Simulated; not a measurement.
# Cd_i (4-fold void) in CdS (F-43m), charge 0, part 2 of 2

How does the lattice of CdS (F-43m) respond to Cd_i (4-fold void) at charge 0, and which states lie at the filling edge? The model is a cell of 54 host atoms with 1 Cd put in.

Plane-wave PAW DFT, r2SCAN; relaxation and single points of a defect supercell.

So far: Set-up; Relaxing the atoms, r2SCAN.

## Step 2: Relaxing the atoms, r2SCAN (continued)

Level of this step: plane-wave PAW DFT, r2SCAN; relaxation of all atoms of a defect supercell; PAW set soft_1.

Step by step:

```
step  energy less that of the first step (eV)  largest force component (eV/Å)
   1                                   0.0000                          2.1614
   2                                  -1.4246                          0.3350
   3                                  -1.5303                          0.1337
   4                                  -1.5388                          0.1387
   5                                  -1.5514                          0.0436
   6                                  -1.5540                          0.0117
   7                                  -1.5551                          0.0258
   8                                  -1.5556                          0.0116
```

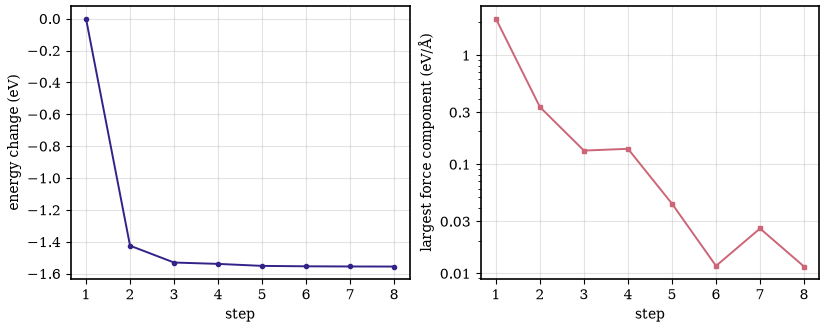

Energy and largest force along the relaxation.

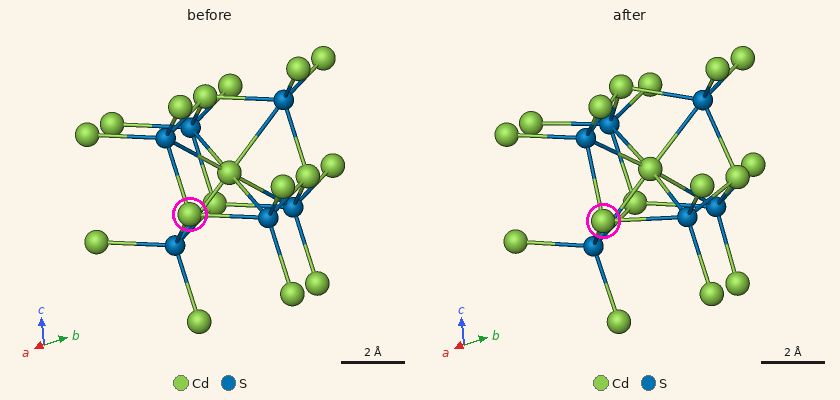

Before and after: the atoms that start within 5 Å of the centre. Cd35, which moves most, is ringed if it is among them.

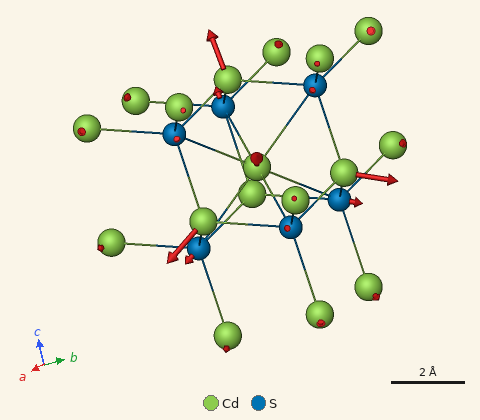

Displacements in the relaxation from the typed sites near the centre, exaggerated, the mean shift taken out; the longest in the cell stands for 0.36 Å.

The atoms that moved most (Å, from the sites as typed, ahead of the random displacement, the mean shift of all atoms taken out):

```
atom      dx      dy      dz  length
Cd35  -0.289   0.153   0.156   0.362
Cd13   0.141   0.135  -0.284   0.345
 Cd5   0.142  -0.270   0.138   0.335
Cd55   0.138   0.165   0.159   0.267
 S28  -0.070   0.152   0.150   0.224
 S44   0.135   0.144  -0.059   0.206
 S40   0.135  -0.054   0.141   0.203
Cd53   0.078   0.066   0.069   0.123
```

The largest force component ends at 0.0116 eV/Å, within the tolerance of 0.02 eV/Å. The energy fell by 1.56 eV, counted from the randomly displaced start.

Neighbours of Cd55 at the end:

```
atom  distance (Å)
 S12         2.751
 S16         2.759
 S54         2.780
Cd35         2.806
Cd17         2.806
Cd13         2.811
 Cd5         2.811
 S10         3.158
 S48         3.191
 S52         3.199
```

## Step 3: Levels and charges at this geometry

The relaxed structure is kept and the sampling changed to a 2×2×2 shifted mesh. This run also reports how far each state near the gap is spread, and the spin density at the nuclei.

The sampling is now a 2×2×2 shifted mesh.

Contents of q0_M2.point/input.yaml:

```yaml
crystal:
  checkpoint: "../q0_M2.relax.run"
  host: checkpoint
basis:
  ecutwfc: 500
  xc_grid: 2
hamiltonian:
  xc: r2scan
  pseudopotentials: { kind: paw, paw: { folder: soft_1 } }
kpoints:
  mp_grid: { grid: [2, 2, 2], shift: [0.5, 0.5, 0.5] }
magnetization:
  spin_polarized: true
  initial_magnetization: 2
  spin_locking: { lock_magnetization: hard }
scf:
  occupations: { method: fermi_dirac, width: 0.01 }
  max_iter: 80
output:
  forces: true
  eigenvalues: true
  charged_corrections:
    epsilon: 6.49
    static_epsilon: 10.34
    defect_position: [0.083333, 0.75, 0.75]
  eigenstates: { localisation: true }
  populations: true
  efg: {}
  band_densities: [{ bands: [v1, v1] }, { bands: [c1, c1] }]
  write_density: true
  write_potential: true
  volumetric_format: npy
checkpoint:
  read: "../q0_M2.relax.run"
  write: "../q0_M2.point.run"
  compress: false
  write_wavefunctions: false
  write_every: 100000
```

Command:

```bash
$ dft run input.yaml --threads 6 --pin off --max-ram 37683MiB --backend cuda --events-out ev --progress --plain --runs-dir out
```

Numbers of over 12 decimals in the logs are rounded to 6 here.

The program printed:

```text
[...]
crystal.checkpoint: the structure is that of <dir>, a `relax` run, at its step 8: its result, under r2scan at a charge of 0 e; 55 atoms read, 0 with a starting moment; crystal.structure_sha256 for this input is
Cd: output.efg is read without spin–orbit coupling, which moves field gradients at and beside such atoms by some per cent and up to a factor of two; PAW files take it under magnetization.noncollinear and magnetization.spin_orbit
[...]
concurrent solve slots: 4 of 6 are kept, ahead of what memory takes: no pass of the eigensolver takes more rounds on 4
[...]
GPU FFT provider: cuFFT
GPU libraries: cuBLAS 13.8.2, cuFFT 12.4.0, cuSOLVER 12.3.4
Crystal: 55 atoms, lattice volume = 1371.338 Å³
Basis set: ecut = 500 eV, 34717 PW (Γ), exchange–correlation on 192×192×192 points (8 copies of the dense FFT grid, shifted against one another)
Bands: 435, of which v1, the nominal top of the filled ones, is band 361 counted from 1 (360 counted from 0)
Symmetry: 1 space group operations
[...]
k-points: 4 of 8 (time reversal used)
[...]
Stability of the state it starts from, as read at its close in the collinear treatment: not read, because the mixer in use, unlike msr1, does not test its closes by its own steps (another_mixer); its run was given moments
Starting moments: Σ|m| = 2 μB on 55 of 55 sites; this step starts from the density that it was given
[...]
GPU buffer pool allocated for 884736 grid points (all kernels)
[...]
SCF iter  11: F=-256007.679728 eV  HF=-256007.679728 eV  |F-HF|=2.88e-9  |Δ(HF+E_count)|=   1.28e-7  Δρ=7.64e-7 (↑7.64e-7 ↓7.20e-7)  dr2=2.50e-8  dr2_τ=4.59e-10  dr2_m=2.51e-10  M=2.000 μB ∫|m|=2.068 μB  ethr=1.03e-11  ⟨swp⟩=11.0  Hψ=25421  notcnv=0
SCF 1 converged in 11 iterations: F = -256007.679728 eV  dr2 = 2.50e-8
[...]
this state was not tested for a lower state beside it, because the mixer in use, unlike msr1, does not test its closes by its own steps (another_mixer; see scf.mixing.algorithm and scf.lower_state_search)
SCF converged after 11 iterations
Magnetization: 2.0000 μB (362.0000 up, 360.0000 down)
Absolute magnetization: 2.0875 μB (∫|ρ↑−ρ↓|, with the PAW one-centre terms)
[...]
Per-site moments (μB) at R_I (Å): [(0.00690204, 1.045659), (0.017012, 1.042318), (0.00692816, 1.041112), [... 52 left out ...]
Free energy (F): -256007.679728 eV
[...]
Internal energy: -256007.679728 eV  (E = F + TS)
E sigma→0 (E₀):  -256007.679728 eV
Entropy (-TS):   -0.000000 eV (-0.000 meV/atom)
Fermi energy:    8.832061 (↑ 9.503212, ↓ 7.429696) eV
[...]
--- Forces (eV/Å), atoms counted from 1 ---
  atom   1  Cd     0.00097175    -0.00560859    -0.00298652
  atom   2  S      0.00008260    -0.02135368    -0.02260013
  [... 2 atoms left out ...]
  atom   5  Cd     0.01641407     0.02775677     0.01373043
  [... 4 atoms left out ...]
  atom  10  S     -0.02802222    -0.07264401    -0.07103325
  [... 1 atom left out ...]
  atom  12  S     -0.01171027     0.06486634    -0.01488781
  atom  13  Cd     0.02013369     0.01937195     0.03721212
  [... 2 atoms left out ...]
  atom  16  S     -0.01350419    -0.01534397     0.06640442
  atom  17  Cd     0.01761515     0.02753823     0.02095131
  [... 17 atoms left out ...]
  atom  35  Cd     0.03040057     0.01959796     0.01760431
  [... 12 atoms left out ...]
  atom  48  S     -0.06919109    -0.06992843    -0.02628748
  [... 5 atoms left out ...]
  atom  54  S      0.05782622    -0.01030604    -0.01215122
  atom  55  Cd     0.04115076     0.02460477     0.02475743
  max |Σ_I F_I| component: 7.65e-4 eV/Å
--- PAW observables at the nuclei: V_zz in 10²¹ V/m², potentials from the cell's mean, atoms counted from 1 ---
  [... 8 lines on atoms farther from the defect left out ...]
  atom   5  Cd V_zz =   -12.476901   η = 0.4731   by run symmetry: allowed
            electrostatic potential = -7704.026435 V   contact ρ = 1092717.452661 e/Å³   contact ρ_s (e/Å³): all electrons +2.261147, valence +2.253158
  [... 8 lines on atoms farther from the defect left out ...]
  atom  10  S  V_zz =    +1.472542   η = 0.6995   by run symmetry: allowed
[...]
atom  12  S  V_zz =    +2.063831   η = 0.6985   by run symmetry: allowed
[...]
atom  13  Cd V_zz =   -12.675183   η = 0.4831   by run symmetry: allowed
[...]
atom  16  S  V_zz =    +2.010500   η = 0.7539   by run symmetry: allowed
[...]
atom  17  Cd V_zz =    -8.977241   η = 0.0824   by run symmetry: allowed
[...]
atom  35  Cd V_zz =   -12.901563   η = 0.4533   by run symmetry: allowed
[...]
atom  48  S  V_zz =    +1.462815   η = 0.6410   by run symmetry: allowed
[...]
atom  54  S  V_zz =    +1.909042   η = 0.8106   by run symmetry: allowed
[...]
atom  55  Cd V_zz =    +0.564190   η = 0.4818   by run symmetry: allowed
[...]
--- Band table (eV; the first three rows and the last of 8) ---
[...]
[... further k-points left out ...]
--- Löwdin populations: 55 sites ---
  site symbol       q [e]    m [muB]
     0     Cd     18.7204     0.0212
     1      S      7.1087     0.0192
  [... 2 atoms left out ...]
     4     Cd     18.7630     0.0257
  [... 4 atoms left out ...]
     9      S      7.1049     0.0763
  [... 1 atom left out ...]
    11      S      7.1259     0.0784
    12     Cd     18.7636     0.0258
  [... 2 atoms left out ...]
    15      S      7.1254     0.0781
    16     Cd     18.7649     0.0336
  [... 17 atoms left out ...]
    34     Cd     18.7641     0.0258
  [... 12 atoms left out ...]
    47      S      7.1042     0.0751
  [... 5 atoms left out ...]
    53      S      7.1244     0.0780
    54     Cd     19.1230     0.4074
  spilling = 0.007266 (of n_electrons = 722.000000)
--- Band densities, each state counted as filled ---
  window                                       electrons  max residual (eV)  cut levels
  bands: [v1, v1]                    1.000000 + 1.000000             3.5e-4           0
  bands: [c1, c1]                    1.000000 + 1.000000             4.6e-5           0
```

Elapsed: 32 s, on 1 × NVIDIA H100 80GB HBM3 with 6 threads of AMD EPYC 7R13 (Zen 3), shared host; peak memory 4 GiB; 2.1 min of CPU time.

The column dr2 measures how far the density is from self-consistency, as an energy; F and HF (Harris–Foulkes) agree once it is small.

Under r2SCAN at a 2×2×2 shifted mesh the largest force component on this structure is 0.07 eV/Å.

From eigenstates.tsv, first k-point; energies on the run's zero. The participation number counts the atoms that a state is spread over, of 55; bands count from 0.

```
spin  band  energy (eV)  occupation  participation  largest share on  share
down   354        6.068        1.00           33.6               S50   0.04
down   355        6.079        1.00           33.7               S20   0.07
down   356        6.221        1.00           38.0               S32   0.04
down   357        6.222        1.00           38.0                S2   0.05
down   358        6.554        1.00           35.7               S20   0.05
down   359        6.554        1.00           35.7               S20   0.05
down   360        8.298        0.00           31.5              Cd55   0.12
down   361        9.251        0.00           19.8              Cd55   0.18
down   362        9.737        0.00           35.7              Cd55   0.06
down   363        9.986        0.00           47.1               Cd1   0.04
down   364       10.037        0.00           29.3              Cd35   0.09
  up   356        6.189        1.00           37.6               S32   0.04
  up   357        6.190        1.00           37.5                S2   0.05
  up   358        6.525        1.00           35.0               S20   0.05
  up   359        6.525        1.00           35.1               S20   0.05
  up   360        8.029        1.00           17.6              Cd55   0.19
  up   361        8.996        1.00           29.6              Cd55   0.13
  up   362        9.631        0.00           35.4              Cd55   0.06
  up   363        9.931        0.00           46.2               Cd1   0.05
  up   364        9.940        0.00           27.4              Cd13   0.09
  up   365        9.941        0.00           27.3               Cd5   0.10
  up   366       10.044        0.00           34.0               Cd5   0.06
```

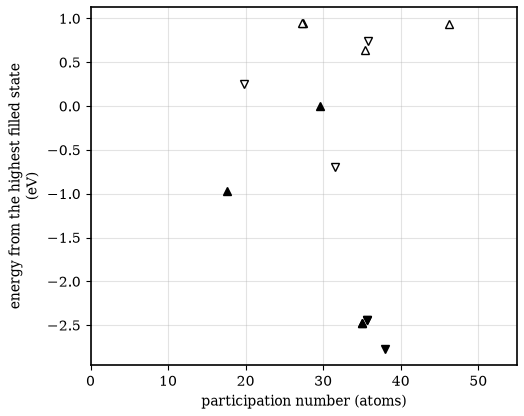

States next to the filling edge at the first k-point: energy against spread. Filled marks are occupied, open marks empty; triangles up and down are the spins.

Under r2SCAN at the first k-point of a 2×2×2 shifted mesh, the highest filled state is spin up, spread over 30 of 55 atoms, and the lowest empty one, 0.70 eV below it, is spin down, spread over 32 of 55 atoms.

Valence electrons by atom (Löwdin), nearest atoms first, with the excess over far atoms of the same element, which can also hold differences between inequivalent host sites (the log counts sites from 0):

```
atom  distance from the centre (Å)  electrons  excess
Cd55                          0.26     19.123   0.401
Cd17                          2.54     18.765   0.043
 Cd5                          2.86     18.763   0.041
Cd13                          2.87     18.764   0.042
Cd35                          2.89     18.764   0.042
 S12                          2.90      7.126   0.019
 S54                          2.90      7.124   0.018
 S16                          2.90      7.125   0.019
```

The largest moments in the atoms' spheres: Cd55 0.20, S10 0.07, S52 0.07, S48 0.07, S54 0.06, S16 0.06 μB.

Contact couplings A = (2/3) μ0 ge μB gN μN ρs / (2S h), for each element's most abundant magnetic isotope:

```
atom  isotope  distance from the centre (Å)  contact spin density (e/Å³)  A (MHz)
Cd55    111Cd                          0.26                         52.0  -3664.9
Cd17    111Cd                          2.54                         2.61   -184.2
Cd21    111Cd                          4.89                         2.59   -182.4
Cd25    111Cd                          4.88                         2.58   -182.0
Cd37    111Cd                          4.89                         2.57   -181.5
Cd45    111Cd                          7.64                         2.38   -167.7
Cd27    111Cd                          7.62                         2.36   -166.4
Cd39    111Cd                          7.62                         2.34   -165.3
Cd43    111Cd                          7.62                         2.34   -165.2
Cd51    111Cd                          6.39                         2.33   -164.0
```

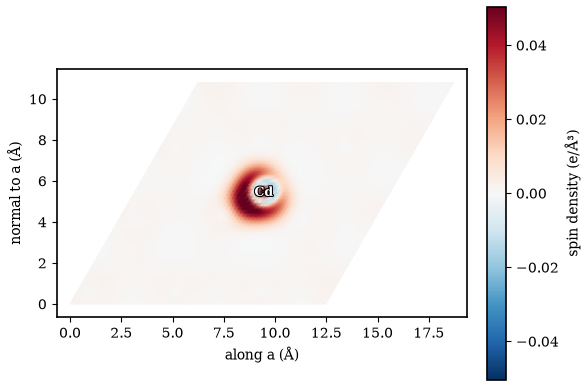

Spin density in the ac plane at fractional y = 0.750, through the centre, with atoms of Cd within 0.45 Å of it.

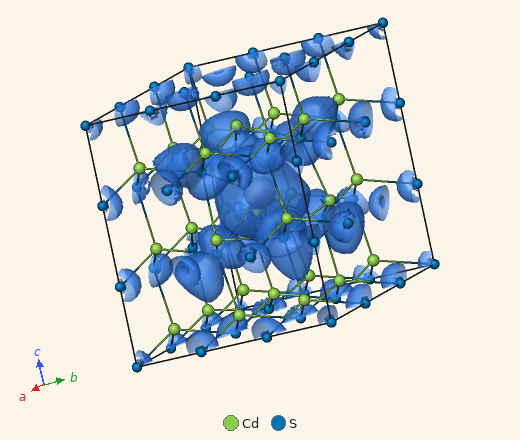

Surfaces of spin density = ±0.004 e/Å³, which hold about 50 % of the integral of its size. The two colours are the two signs. Bonds to atoms that aren't drawn are left out.

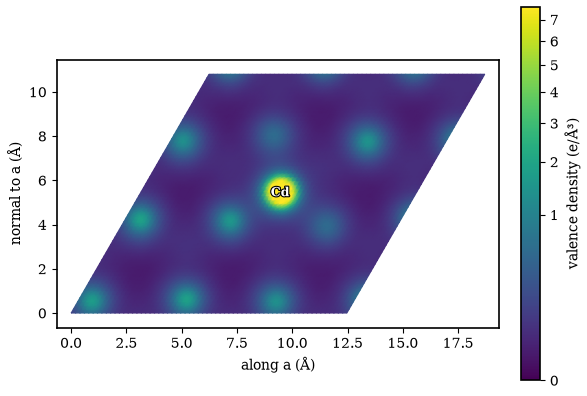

Valence density in the ac plane at fractional y = 0.750, through the centre, with atoms of Cd within 0.45 Å of it. It is the smooth field of the valence electrons, not physical close to the nuclei. The colour scale is stretched toward low values.

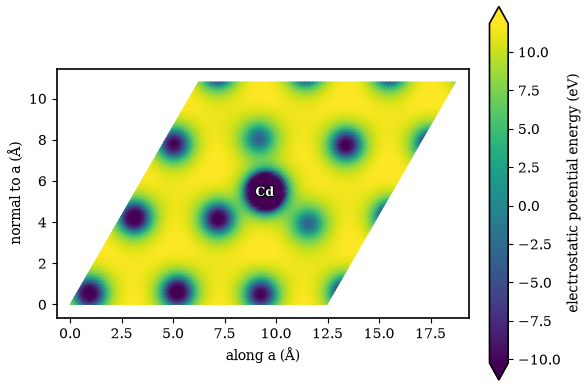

Electrostatic potential energy in the ac plane at fractional y = 0.750, through the centre, with atoms of Cd within 0.45 Å of it. With pseudopotentials it is smooth inside the atoms' cores, unlike the true potential.

From the caveats of place-levels on the r2SCAN run of this state at a 2×2×2 shifted mesh, each cut to its opening words:

- charge 0 (2 μB): its alignment with the host at atomic sites is doubtful: the mean over the far sites moves by -0.0926 eV from their farther parts to their nearer, more than [...]
- charge 0 (2 μB): its moments are held at its close (magnetization.spin_locking), by a field of 0.534 eV a Bohr magneton, and its energy and levels are of the state that this [...]
- charge 0 (2 μB): flagged: stability check not made

## Step 4: Results

```json
{"charge": "0", "total moment": "2.00 μB, locked in the input", "energy over the lowest state of this charge, uncorrected": "0.66 eV", "energy gained in the first finished relaxation of this state as set up": "1.56 eV, from the start as set up", "largest displacement from the places given at the start": "0.36 Å", "neighbours of Cd55": "S 2.75, S 2.76, S 2.78, Cd 2.81, Cd 2.81, Cd 2.81, Cd 2.81 Å", "highest filled state at the first k-point": "spin up, spread over 30 of 55 atoms", "lowest empty state at the first k-point": "0.70 eV below it, spin down, spread over 32 of 55 atoms"}
```

What this shows: At charge 0 the cell relaxes by 1.56 eV from its start (a figure that depends in part on that start) in its first finished relaxation; after the last one (r2SCAN) atoms stand up to 0.36 Å from the places given at the start; at the first k-point the highest filled state is spread over 30 of 55 atoms and the lowest empty one lies 0.70 eV below it. place-levels (r2SCAN) holds charge 0 at 0 μB (lowest) and 2 μB (0.66 eV over the lowest), and puts (+1/0) at 1.54 eV (with band filling) and (0/−1) at 1.56 eV (with band filling) above the valence top, with a gap of 1.54 eV. Another run of this charge, with another spin or start, lies 0.66 eV lower under r2SCAN at a 2×2×2 shifted mesh, so this is not the ground state. The energy fell by 1.556 eV from the randomly displaced start; against the sites as typed, Cd35 ends farthest off, by 0.36 Å, once the mean shift is taken out. Under r2SCAN the spin or a carrier reads as spread out; as far as it is, those hyperfine couplings shrink as the cell grows and aren't those of a centre alone. Limits: r2SCAN makes the gap too small and tends to spread out bound carriers; spin–orbit coupling, which can matter with heavy atoms, is left out.

[Logs are printed without paths, hosts, clocks, repeated set-up lines and the standing remarks that a program may print on its own settings, such as how far it seeks lower states.]

[Hosts, paths, dates, database ids (printed as entryN), source tags and the programs' standing remarks are cut or masked in the printed files.]

[A defect's name tells the site on which it was built; relaxed atoms can leave that site.]

[For some hosts the program warned that the k-mesh of the response run may be too coarse for force constants and the static dielectric constant; such warnings are not shown here.]
